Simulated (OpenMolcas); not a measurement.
# revTPSS/6-311++G(2d,2p) (RICD fitting) run of C2H7N (dimethylamine)

What is the energy change on altering one bond length of C2H7N (dimethylamine) at revTPSS/6-311++G(2d,2p) (RICD fitting)? 

The results are computed with OpenMolcas 26.06.

**The experiment to reproduce.**

From NIST CCCBDB, for the gas: dipole moment 1.03 D.

How close the calculation comes is told below.

## Step 1: The structure to begin with

C2H7N has 10 atoms, charge 0, and is taken as a singlet. SMILES: `CNC`. The shape is that of a PBE0-D4/def2-TZVP optimisation.

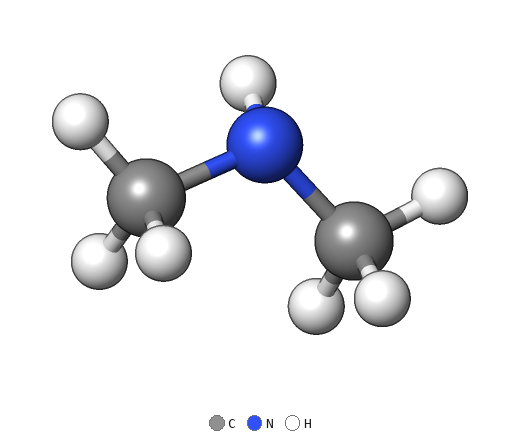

Viewed from a chosen angle; carbon grey, nitrogen blue, hydrogen white.

## Step 2: Energy and forces at revTPSS/6-311++G(2d,2p) (RICD fitting)

The input, job.input:

```
&GATEWAY
 BasLib
 $CurrDir
 Coord
 10
 angstrom
 C       -0.856700       0.407300      -0.748800
 N       -0.459900      -0.174400       0.512500
 C        0.945800      -0.503900       0.558500
 H       -1.910600       0.690500      -0.714000
 H       -0.740700      -0.334800      -1.544500
 H       -0.268400       1.295100      -1.038900
 H       -0.689100       0.456900       1.268600
 H        1.158300      -1.294800      -0.167100
 H        1.207400      -0.885700       1.547500
 H        1.613700       0.343700       0.326200
 Basis
 6-311ppG2d2p
 Group
 NoSym
 RICD

&SEWARD

&SCF
 KSDFT
 2
 1.0 MGGA_X_REVTPSS
 1.0 MGGA_C_REVTPSS
 PrOrbitals
 1 1

&ALASKA
```

The basis set 6-311++G(2d,2p) is read from a file made from the Basis Set Exchange's data (not shown).

The run is started by

```console
$ export MOLCAS_MEM=1860
$ pymolcas job.input > job.log
```

Log:

```text
--- Start Module: gateway ---
[...]
--- Stop Module: gateway /rc=_RC_ALL_IS_WELL_ ---
[...]
      Basis functions          151
[...]
--- Start Module: scf ---
[...]
       Convergence after  12 Iterations
[...]
::    Total KS-DFT energy                            -135.1892532188
[...]
      Total spin, S                                     0.0000000000
[...]
      Total electronic charge=   26.000000
      Total            charge=   -0.000000
[...]
      Dipole Moment (debye):
      Origin of the operator (angstrom)=   -0.1109   -0.0739    0.1014
                   X=  3.7223E-01               Y=  8.5855E-01               Z=  8.5098E-02           Total=  9.3963E-01
      Quadrupole Moment (debye*angstrom):
[...]
--- Stop Module: scf /rc=_RC_ALL_IS_WELL_ ---
[...]
--- Start Module: alaska ---
[...]
 *              Molecular gradients               *
 **************************************************
  Irreducible representation: a
 ------------------------------------------------------------------------------------------
                              X                       Y                       Z
 ------------------------------------------------------------------------------------------
  C1                2.74463765082045E-03   -4.06778260915752E-03    8.84954129471893E-03
  N2                6.96136814478843E-03    7.37532573471888E-03   -4.45514516738221E-03
  C3               -9.86594841556698E-03    2.28984433204715E-03   -3.71941060965941E-04
  H4                1.87837758461251E-03   -4.27487331183585E-04   -8.39917216760244E-04
  H5               -6.91699747716212E-04    1.87022288151129E-03    7.44676551278634E-04
  H6               -1.60667334426146E-03   -2.10347595238858E-03    2.88405522538282E-04
  H7                1.05059615573899E-03   -4.31783874074876E-03   -4.45111120725006E-03
  H8                5.31130561339133E-04    1.26707760875933E-03    1.66688666987813E-03
[...]
--- Stop Module: alaska /rc=_RC_ALL_IS_WELL_ ---
[...]
```

It took 31 s on 1 thread of Arm Neoverse V1, shared host; peak memory 0.14 GiB.

## Step 3: The distorted shape

The input, job.input:

```
&gateway
baslib=$CurrDir
coord
10
angstrom
C        0.724146      -0.017499      -0.801000
N        1.120946      -0.599199       0.460300
C        2.526646      -0.928699       0.506300
H       -1.910600       0.690500      -0.714000
H        0.840146      -0.759599      -1.596700
H        1.312446       0.870301      -1.091100
H        0.891746       0.032101       1.216400
H        2.739146      -1.719599      -0.219300
H        2.788246      -1.310499       1.495300
H        3.194546      -0.081099       0.274000
basis=6-311ppG2d2p
group=NoSym
ricd
&seward
&scf
ksdft=2
1.0 MGGA_X_REVTPSS
1.0 MGGA_C_REVTPSS
prorbitals=1 1
&alaska
```

The basis set 6-311++G(2d,2p) is read from a file made from the Basis Set Exchange's data (not shown).

The run is started by

```console
$ export MOLCAS_MEM=1860
$ pymolcas job.input > job.log
```

Log:

```text
--- Start Module: gateway ---
[...]
--- Stop Module: gateway /rc=_RC_ALL_IS_WELL_ ---
[...]
      Basis functions          151
[...]
--- Start Module: scf ---
[...]
       Convergence after  19 Iterations
[...]
::    Total KS-DFT energy                            -135.0009077314
[...]
      Total spin, S                                     0.0000000000
[...]
      Total electronic charge=   26.000000
      Total            charge=   -0.000000
[...]
      Dipole Moment (debye):
      Origin of the operator (angstrom)=    1.4346   -0.4892    0.0504
                   X=  3.4250E+00               Y= -1.5803E-01               Z=  7.0932E-01           Total=  3.5013E+00
      Quadrupole Moment (debye*angstrom):
[...]
--- Stop Module: scf /rc=_RC_ALL_IS_WELL_ ---
[...]
--- Start Module: alaska ---
[...]
 *              Molecular gradients               *
 **************************************************
  Irreducible representation: a
 ------------------------------------------------------------------------------------------
                              X                       Y                       Z
 ------------------------------------------------------------------------------------------
  C1               -2.33185592732150E-02    1.60563331002299E-02   -1.06997715243731E-02
  N2                3.47072609179184E-02   -1.60481975832139E-02    1.25373158764042E-02
  C3               -1.90762634780661E-02    1.10593014724303E-02    6.21179222305068E-03
  H4               -3.07538357206583E-02    7.81373840206956E-03    1.53911531337711E-03
  H5                1.20616071674275E-02    1.59331103953919E-03    1.87425476430469E-04
  H6                2.30462137082514E-02   -1.40330929828667E-02   -4.95665856474359E-03
  H7               -3.05234972231228E-04   -6.87802008370486E-03   -3.71528612095240E-03
  H8               -1.88609484765179E-04    1.36230539196092E-03    1.27023430149187E-03
[...]
--- Stop Module: alaska /rc=_RC_ALL_IS_WELL_ ---
[...]
```

Wall time 41 s (1 thread of Arm Neoverse V1, shared host); peak memory 0.14 GiB.

## Step 4: What came out

Level: revTPSS/6-311++G(2d,2p) (RICD fitting).

| quantity | value |
| --- | --- |
| first shape: total energy | -135.18925 Eh |
| first shape: dipole moment | 0.94 D |
| first shape: HOMO energy | -5.13 eV |
| first shape: LUMO energy | -0.28 eV |
| first shape: HOMO–LUMO gap | 4.85 eV |
| first shape: largest force on an atom | 0.570 eV/Å |
| distorted shape: total energy | -135.00091 Eh |
| distorted shape: dipole moment | 3.50 D |
| distorted shape: HOMO energy | -5.69 eV |
| distorted shape: LUMO energy | -4.24 eV |
| distorted shape: HOMO–LUMO gap | 1.45 eV |
| distorted shape: largest force on an atom | 2.069 eV/Å |
| energy change with the C1–H4 bond stretched from 1.092 to 2.730 Å | 5.125 eV |

One bond (distorted shape) is far stretched, which a spin-restricted single reference describes badly; a broken-symmetry solution may lie lower. With the C1–H4 bond stretched from 1.092 to 2.730 Å the energy rises by 5.13 eV (495 kJ/mol). The first shape isn't relaxed at this level, so the change isn't measured from a minimum. A restricted reference can't describe the breaking bond well at this length. The largest force (first shape) is 0.57 eV/Å: the shape isn't a stationary point for this species at this level. Mulliken charges (first shape) run from -0.16 on N2 to +0.13 on H7; in a basis this large or diffuse they mean little. Experiment gives 1.03 D for the dipole moment (NIST CCCBDB), so the computed value is 0.09 D (9 %) too low. Mulliken charges (distorted shape) run from -0.20 on C1 to +0.15 on H7; in a basis this large or diffuse they mean little.
